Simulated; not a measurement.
## Run report: Gd, field-gradient calculation

System: Gd (2 atoms in the cell).
Method: DFT, r2SCAN, PAW with the program's default frozen-core files, scalar-relativistic, spin-polarised.

The structure derives from an entry of the Crystallography Open Database. Its volume is 0.96 times that of the source entry. It belongs to a series of runs on one base structure; here: functional r2scan, volume scaled by 0.96, PAW files. Figures and captions count atoms from 1; the log counts them from 0 in places.

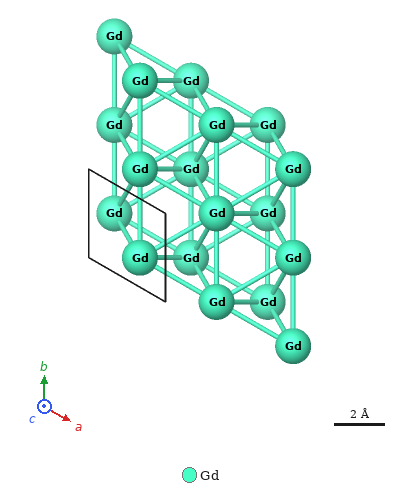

Figure 1. The structure as given in the input (ball-and-stick view of the cell of the calculation, repeated 3 × 3 × 1, along the c axis). An atom can appear more than once, as a periodic image.

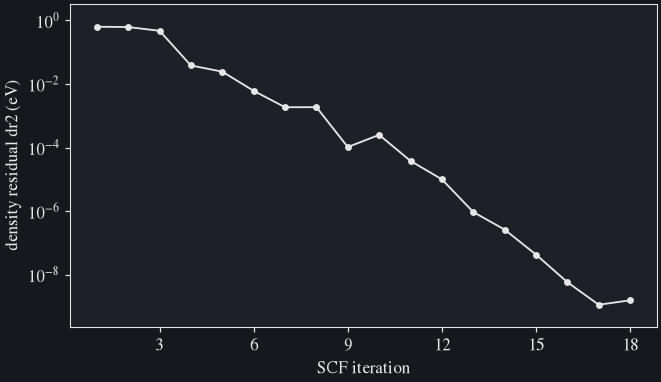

Figure 2. Convergence of the self-consistent field: density residual dr2 against the SCF iteration. The residual comes down, with one marked jump up, by a factor of about 2.5, at step 10.

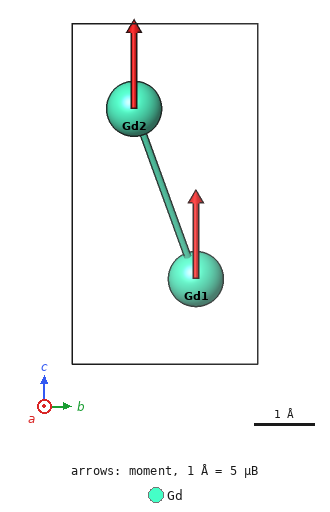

Figure 3. Magnetic moments of the sites as red arrows (ball-and-stick view of the cell of the calculation, along the a axis; atoms are numbered from 1 in the order of the input); small moments hardly show. The run is collinear, so the axis drawn is arbitrary. Site moments: Gd1, Gd2 (7.57 μB). They are counted near the atoms and needn't add up to the moment of the cell.

The input that produced these results follows, with the program's output.

Input:
```yaml
crystal:
  lattice:
    - [3.586859538, 0.0, 0.0]
    - [-1.793429769, 3.1063114797, 0.0]
    - [0.0, 0.0, 5.7044471764]
  atoms:
    - { symbol: Gd, position: [0.3333333333, 0.6666666667, 0.25], spin: 7.0 }
    - { symbol: Gd, position: [0.6666666667, 0.3333333333, 0.75], spin: 7.0 }
magnetization:
  spin_polarized: true
kpoints:
  mp_grid: { grid: [12, 12, 7] }
scf:
  occupations: { method: fermi_dirac, width: 0.05 }
hamiltonian:
  xc: r2scan
  pseudopotentials: { kind: paw }
output:
  forces: true
  stress: true
  eigenvalues: true
  efg: { contact_densities: true }
```

Launch command:
```bash
dft run input.yaml --threads 1 --pin off --max-ram 3072MiB --backend cpu --events-out ev --progress --plain --runs-dir out
```

What the program printed:
```
Gd: output.efg is read without spin–orbit coupling, which moves field gradients at and beside such atoms by some per cent and up to a factor of two; PAW files take it under magnetization.noncollinear and magnetization.spin_orbit
Engine: dft, aarch64-unknown-linux-gnu
Pseudopotentials: kind: paw
Pseudopotential: Gd, paw, valence charge 18, recommended cutoff 500 eV (meta_gga), Gd.paw
Functional definition: r2SCAN
  parameter k0 = 0.174
  parameter k1 = 0.065
  parameter a1 = 4.9479
  exchange = r2scan_x(k0 = k0, k1 = k1, a1 = a1)
  correlation = r2scan_c
Crystal: 2 atoms, lattice volume = 63.558 Å³
Basis set: ecut = 500 eV, 1641 PW (Γ), exchange–correlation on 108×108×180 points (64 copies of the dense FFT grid, shifted against one another)
Bands: 30, of which v1, the nominal top of the filled ones, is band 18 counted from 1 (17 counted from 0)
Symmetry: 24 space group operations
Space group: P63/mmc (ITA 194), of the structure as read, at distance tolerance 4.0e-5 Å
Magnetic group: BNS 194.263 (UNI 1493), of the structure as read, at distance tolerance 4.0e-5 Å
k-points: 76 of 1008
Non-local potential: Gd, projectors of the file, l = 0: 3, l = 1: 2, l = 2: 2, l = 3: 3
PAW form: soft (Blöchl's): semilocal exchange-correlation on the pseudo side does not see the compensation charge
PAW frozen core: Gd, regenerated for the run's functional (the file was generated under x = pbe(κ = 0.804, μ = 0.2195149727645171), c = pbe(β = 0.06672455060314922))
PAW one-centre angular grid: Gd, 2702 points (default); XC on 224 Gauss nodes
Initial density: superposition of atomic densities (chi_scale 0.1, normalization cell)
Starting moments: Σ|m| = 14 μB on 2 of 2 sites
Initial wavefunctions: pseudopotential atomic-orbital guess
Functional: x = r2scan, c = r2scan; τ floored in thin density (d = 2e-4 eV/Å³)
iter 1 solved again at ethr=1.96e-3 eV; its pass at ethr=3.10e-3 eV (dr2=7.06e-1 eV) is discarded
SCF iter   1: F=—  HF=-18690.861551 eV  |F-HF|=—  |Δ(HF+E_count)|=         —  Δρ=4.83e-2 (↑1.81e-2 ↓4.83e-2)  dr2=6.36e-1  dr2_τ=3.56e-2  dr2_m=6.01e-1  M=14.854 μB ∫|m|=14.854 μB  β_m=1.00  ethr=1.96e-3  ⟨swp⟩=2.2  Hψ=24030  notcnv=0
Mixer restart at iter 1: flushing history
preconditioner: auto → Kerker (q_TF=auto, 2.482 Å⁻¹)  [metal: Δε(μ)=0.005 eV  Ē_g=12.289 eV  σ=0.050 eV  W_gap=0.03  n_scr=22 (ndim 8)  ℏωp=26.3 eV  f_vac=0.000  D(μ)=4.98/eV (n_scr^D=54)]
spin=Collinear: Kerker preconditioning applied to the charge; magnetization (m = ρ↑ − ρ↓) channel mixes plain (no charge-response kernel on spin).
SCF iter   2: F=—  HF=-18691.393352 eV  |F-HF|=—  |Δ(HF+E_count)|=   5.32e-1  Δρ=2.03e-2 (↑1.40e-2 ↓2.03e-2)  dr2=6.21e-1  dr2_τ=5.97e-3  dr2_m=2.09e-2  M=15.240 μB ∫|m|=15.240 μB  β_m=1.00  ethr=1.77e-3  ⟨swp⟩=3.0  Hψ=11203  notcnv=0  defer=49  κ⁻¹=1.0e0(r=1)
SCF iter   3: F=—  HF=-18691.803442 eV  |F-HF|=—  |Δ(HF+E_count)|=   4.10e-1  Δρ=1.71e-2 (↑1.13e-2 ↓1.71e-2)  dr2=4.73e-1  dr2_τ=9.16e-4  dr2_m=1.03e-2  M=15.544 μB ∫|m|=15.545 μB  β_m=1.00  ethr=1.73e-3  ⟨swp⟩=2.1  Hψ=7282  notcnv=0  defer=49  κ⁻¹=4.7e-2(r=2)
SCF iter   4: F=—  HF=-18692.332790 eV  |F-HF|=—  |Δ(HF+E_count)|=   5.29e-1  Δρ=8.10e-3 (↑8.10e-3 ↓7.23e-3)  dr2=3.83e-2  dr2_τ=2.95e-2  dr2_m=2.73e-2  M=15.945 μB ∫|m|=16.072 μB  β_m=1.00  ethr=1.32e-3  ⟨swp⟩=3.3  Hψ=11288  notcnv=0  defer=51  κ⁻¹=1.8e-2(r=3)
SCF iter   5: F=—  HF=-18692.441839 eV  |F-HF|=—  |Δ(HF+E_count)|=   1.09e-1  Δρ=2.89e-3 (↑2.89e-3 ↓2.52e-3)  dr2=2.45e-2  dr2_τ=1.54e-4  dr2_m=4.04e-4  M=15.867 μB ∫|m|=15.981 μB  β_m=1.00  ethr=1.06e-4  ⟨swp⟩=2.8  Hψ=11045  notcnv=0  defer=66  κ⁻¹=1.8e-2(r=4)
SCF iter   6: F=—  HF=-18692.424253 eV  |F-HF|=—  |Δ(HF+E_count)|=   1.76e-2  Δρ=1.88e-3 (↑1.88e-3 ↓1.66e-3)  dr2=6.09e-3  dr2_τ=8.76e-5  dr2_m=1.28e-4  M=15.847 μB ∫|m|=15.953 μB  β_m=1.00  ethr=6.82e-5  ⟨swp⟩=2.2  Hψ=8508  notcnv=0  defer=66  κ⁻¹=2.5e-3(r=5)
SCF iter   7: F=—  HF=-18692.440244 eV  |F-HF|=—  |Δ(HF+E_count)|=   1.60e-2  Δρ=1.47e-3 (↑1.40e-3 ↓1.47e-3)  dr2=1.86e-3  dr2_τ=2.15e-5  dr2_m=9.37e-4  M=15.809 μB ∫|m|=15.870 μB  β_m=1.00  ethr=1.69e-5  ⟨swp⟩=2.5  Hψ=10251  notcnv=0  defer=68  κ⁻¹=3.1e-4(r=6)
SCF iter   8: F=—  HF=-18692.442546 eV  |F-HF|=—  |Δ(HF+E_count)|=   2.30e-3  Δρ=1.44e-3 (↑6.31e-4 ↓1.44e-3)  dr2=1.87e-3  dr2_τ=3.32e-6  dr2_m=1.42e-4  M=15.831 μB ∫|m|=15.885 μB  β_m=1.00  ethr=5.16e-6  ⟨swp⟩=2.2  Hψ=9113  notcnv=0  defer=70  κ⁻¹=1.4e-4(r=7)
SCF iter   9: F=—  HF=-18692.440420 eV  |F-HF|=—  |Δ(HF+E_count)|=   2.13e-3  Δρ=4.31e-4 (↑3.21e-4 ↓4.31e-4)  dr2=1.04e-4  dr2_τ=1.95e-6  dr2_m=4.46e-5  M=15.826 μB ∫|m|=15.879 μB  β_m=1.00  ethr=5.16e-6  ⟨swp⟩=2.0  Hψ=7305  notcnv=0  defer=70  κ⁻¹=5.3e-5(r=8)
SCF iter  10: F=—  HF=-18692.442575 eV  |F-HF|=—  |Δ(HF+E_count)|=   2.16e-3  Δρ=5.17e-4 (↑1.55e-4 ↓5.17e-4)  dr2=2.51e-4  dr2_τ=6.96e-7  dr2_m=2.60e-5  M=15.837 μB ∫|m|=15.900 μB  β_m=1.00  ethr=2.90e-7  ⟨swp⟩=2.9  Hψ=9602  notcnv=0  defer=70  κ⁻¹=2.1e-5(r=8)
SCF iter  11: F=—  HF=-18692.442545 eV  |F-HF|=—  |Δ(HF+E_count)|=   2.98e-5  Δρ=2.00e-4 (↑1.04e-4 ↓2.00e-4)  dr2=3.80e-5  dr2_τ=4.64e-7  dr2_m=6.39e-6  M=15.840 μB ∫|m|=15.908 μB  β_m=1.00  ethr=2.90e-7  ⟨swp⟩=2.1  Hψ=7399  notcnv=0  defer=74  κ⁻¹=5.2e-6(r=8)
SCF iter  12: F=—  HF=-18692.442663 eV  |F-HF|=—  |Δ(HF+E_count)|=   1.18e-4  Δρ=8.76e-5 (↑5.55e-5 ↓8.76e-5)  dr2=1.00e-5  dr2_τ=4.63e-8  dr2_m=1.55e-6  M=15.847 μB ∫|m|=15.917 μB  β_m=1.00  ethr=1.06e-7  ⟨swp⟩=2.2  Hψ=7392  notcnv=0  defer=74  κ⁻¹=8.8e-6(r=8)
SCF iter  13: F=—  HF=-18692.442677 eV  |F-HF|=—  |Δ(HF+E_count)|=   1.44e-5  Δρ=3.31e-5 (↑3.31e-5 ↓2.35e-5)  dr2=9.37e-7  dr2_τ=3.40e-8  dr2_m=1.26e-7  M=15.848 μB ∫|m|=15.918 μB  β_m=1.00  ethr=2.78e-8  ⟨swp⟩=2.0  Hψ=7335  notcnv=0  defer=74  κ⁻¹=1.3e-5(r=8)
SCF iter  14: F=—  HF=-18692.442684 eV  |F-HF|=—  |Δ(HF+E_count)|=   7.06e-6  Δρ=1.82e-5 (↑1.17e-5 ↓1.82e-5)  dr2=2.62e-7  dr2_τ=7.91e-9  dr2_m=5.01e-8  M=15.847 μB ∫|m|=15.917 μB  β_m=1.00  ethr=2.60e-9  ⟨swp⟩=2.8  Hψ=7558  notcnv=0  defer=74  κ⁻¹=8.6e-6(r=8)
SCF iter  15: F=—  HF=-18692.442685 eV  |F-HF|=—  |Δ(HF+E_count)|=   5.46e-7  Δρ=8.32e-6 (↑8.32e-6 ↓7.61e-6)  dr2=4.29e-8  dr2_τ=2.67e-9  dr2_m=6.34e-9  M=15.848 μB ∫|m|=15.918 μB  β_m=1.00  ethr=7.26e-10  ⟨swp⟩=2.6  Hψ=7471  notcnv=0  defer=74  κ⁻¹=1.6e-6(r=8)
SCF iter  16: F=—  HF=-18692.442685 eV  |F-HF|=—  |Δ(HF+E_count)|=   1.00e-7  Δρ=3.63e-6 (↑3.63e-6 ↓2.70e-6)  dr2=5.80e-9  dr2_τ=2.82e-10  dr2_m=1.62e-9  M=15.848 μB ∫|m|=15.918 μB  β_m=1.00  ethr=1.19e-10  ⟨swp⟩=2.6  Hψ=7481  notcnv=0  defer=74  κ⁻¹=4.1e-6(r=8)
SCF iter  17: F=—  HF=-18692.442685 eV  |F-HF|=—  |Δ(HF+E_count)|=   2.32e-7  Δρ=1.01e-6 (↑1.01e-6 ↓9.53e-7)  dr2=1.13e-9  dr2_τ=3.17e-11  dr2_m=8.45e-11  M=15.848 μB ∫|m|=15.918 μB  β_m=1.00  ethr=1.61e-11  ⟨swp⟩=3.2  Hψ=8010  notcnv=0  defer=74  κ⁻¹=9.6e-7(r=8)
SCF iter  18: F=-18692.442685 eV  HF=-18692.442685 eV  |F-HF|=8.77e-9  |Δ(HF+E_count)|=   7.02e-8  Δρ=1.26e-6 (↑7.35e-7 ↓1.26e-6)  dr2=1.56e-9  dr2_τ=1.20e-11  dr2_m=9.42e-11  M=15.848 μB ∫|m|=15.918 μB  ethr=3.15e-12  ⟨swp⟩=3.3  Hψ=13941  notcnv=0
SCF 1 converged in 18 iterations: F = -18692.442685 eV  dr2 = 1.56e-9
  greatest PAW one-centre occupation: 0.991 electrons in one spin orbital (limit 2), on the Gd atom at site 1 (counted from 0), in its partial waves of l = 0
this state was not tested for a lower state beside it, because the mixer in use, unlike msr1, does not test its closes by its own steps (another_mixer; see scf.mixing.algorithm and scf.lower_state_search)
SCF converged after 18 iterations
Magnetization: 15.8477 μB (25.9239 up, 10.0761 down)
Absolute magnetization: 15.9183 μB (∫|ρ↑−ρ↓|, with the PAW one-centre terms)
Spin contamination: 0.0706 ħ² per cell (⟨S²⟩ above its minimum at these occupations)
Per-site moments (μB) at R_I (Å): [(7.565295530292443, 1.4539498536187), (7.565295530292441, 1.4539498536187)]
Free energy (F): -18692.442685 eV
Harris-Foulkes:  -18692.442685 eV  (|F-HF|=8.77e-9)
Internal energy: -18692.432382 eV  (E = F + TS)
E sigma→0 (E₀):  -18692.437534 eV
Entropy (-TS):   -0.010303 eV (-5.151 meV/atom)
Fermi energy:    12.981983 eV
--- Per-component energies (eV) ---
  E_band       = -71.333468
  E_kinetic    = 808.851979
  E_local      = -4135.094290  (includes V_loc(G=0)·N_el)
  E_nonlocal   = 567.352582
  E_hartree    = 1706.526104
  E_xc         = -452.137480
  E_vxc        = -567.399708  (∫ρ·V_xc dr)
  E_paw        = -12934.992827  (= ΣΔE_a)
  E_vpaw       = -188.834048  (= ΣTr[D̂ρ^β])
  E_aug_tail   = 0.000000  (compensation charges beyond the density's cutoff)
  E_vtau       = 30.734776  (kinetic-family band-sum trace: ∫τ·v_τ [+ j·A + Jᵃ·Aᵃ] dr)
  E_ewald      = -4253.617100
  E_core_change = 0.678650  (= ΣΔE_core)
  E_smearing   = -0.010303  (= −TS)
  E_closure    = 0.000000  (closes the sum)
  Σ components = -18692.442685   (vs F -18692.442685, Δ=0.00e0)
--- Forces (eV/Å), atoms counted from 1 ---
  atom   1  Gd     0.00000000    -0.00000000    -0.00000000
  atom   2  Gd     0.00000000     0.00000000     0.00000000
  max |Σ_I F_I| component: 2.78e-17 eV/Å
--- Stress (GPa, compression-positive) ---
        2.239044       0.000000      -0.000000
       -0.000000       2.239044      -0.000000
       -0.000000      -0.000000       3.457795
  P = ⅓ Tr σ = 2.6453 GPa (26.453 kbar)
--- PAW observables at the nuclei: V_zz in 10²¹ V/m², potentials from the cell's mean, atoms counted from 1 ---
  atom   1  Gd V_zz =    +3.904626   η = 0.0000   by run symmetry: allowed
            electrostatic potential = -11776.841186 V   contact ρ = 3980662.499836 e/Å³   contact ρ_s (e/Å³): all electrons +30.484609, valence +112.734852
  atom   2  Gd V_zz =    +3.904626   η = 0.0000   by run symmetry: allowed
            electrostatic potential = -11776.841186 V   contact ρ = 3980662.499836 e/Å³   contact ρ_s (e/Å³): all electrons +30.484609, valence +112.734852
--- Band table (eV; the first three rows and the last of 152) ---
  k-point 0 ↑: bands = ["-34.2304", "-34.1420", "-11.4342", "-10.6993", "-10.6993", "-10.5782", "-10.5782", "-10.5730", "7.1281", "7.2630", "7.2867", "7.3525", "7.3525", "7.3547", "7.3547", "7.3741", "7.3766", "7.3766", "7.3923", "7.4181", "7.4181", "7.4490", "7.4545", "9.8883", "13.7783", "14.1501", "14.1501", "14.3552", "14.8257", "14.8257"]
  k-point 1 ↑: bands = ["-34.2261", "-34.1464", "-11.3946", "-10.6934", "-10.6934", "-10.6193", "-10.5843", "-10.5843", "7.1981", "7.2729", "7.2815", "7.3358", "7.3358", "7.3653", "7.3653", "7.3719", "7.3764", "7.3764", "7.4260", "7.4260", "7.4493", "7.4543", "7.4776", "9.8608", "13.5262", "14.0670", "14.0670", "14.1838", "14.7018", "14.7018"]
  k-point 2 ↑: bands = ["-34.2139", "-34.1588", "-11.2823", "-10.7465", "-10.6767", "-10.6767", "-10.6012", "-10.6012", "7.2364", "7.2691", "7.3073", "7.3255", "7.3255", "7.3464", "7.3464", "7.3647", "7.4006", "7.4006", "7.4347", "7.4347", "7.4500", "7.4535", "7.8725", "9.6855", "13.0945", "13.7554", "13.9673", "13.9673", "14.4260", "14.4260"]
  k-point 75 ↓: bands = ["-30.2669", "-30.2669", "-8.4418", "-8.4418", "-8.2963", "-8.2192", "-7.8460", "-7.8460", "12.5683", "12.7309", "13.2147", "13.2147", "14.3983", "14.3983", "14.4122", "14.4259", "14.4531", "14.4531", "14.6011", "14.6011", "14.7122", "14.7122", "14.7295", "14.7347", "14.8295", "14.8295", "15.4236", "15.4236", "16.6442", "17.2054"]
```

Summary:

| quantity | value |
| --- | --- |
| outcome | converged |
| space group (tolerance 0.01 Å) | P6₃/mmc (194) |
| electrons treated | 36 |
| free energy | −18692.4427 eV |
| Fermi energy | 12.982 eV |
| net moment of the cell | 15.85 μB |
| integrated absolute moment | 15.92 μB |
| pressure | 2.65 GPa |
| field gradient V_zz (10²¹ V/m²) | Gd 3.90, Gd 3.90 |
| largest force (length of the vector) | under 0.001 eV/Å |
| hardware | 1 thread of Arm Neoverse V2, 24 GiB of memory available, shared host |
| wall time | 66 s |
| peak memory | 0.7 GiB |

Notes:

Warnings of the run: the field gradients leave out spin–orbit coupling; the state was not tested for a lower one.
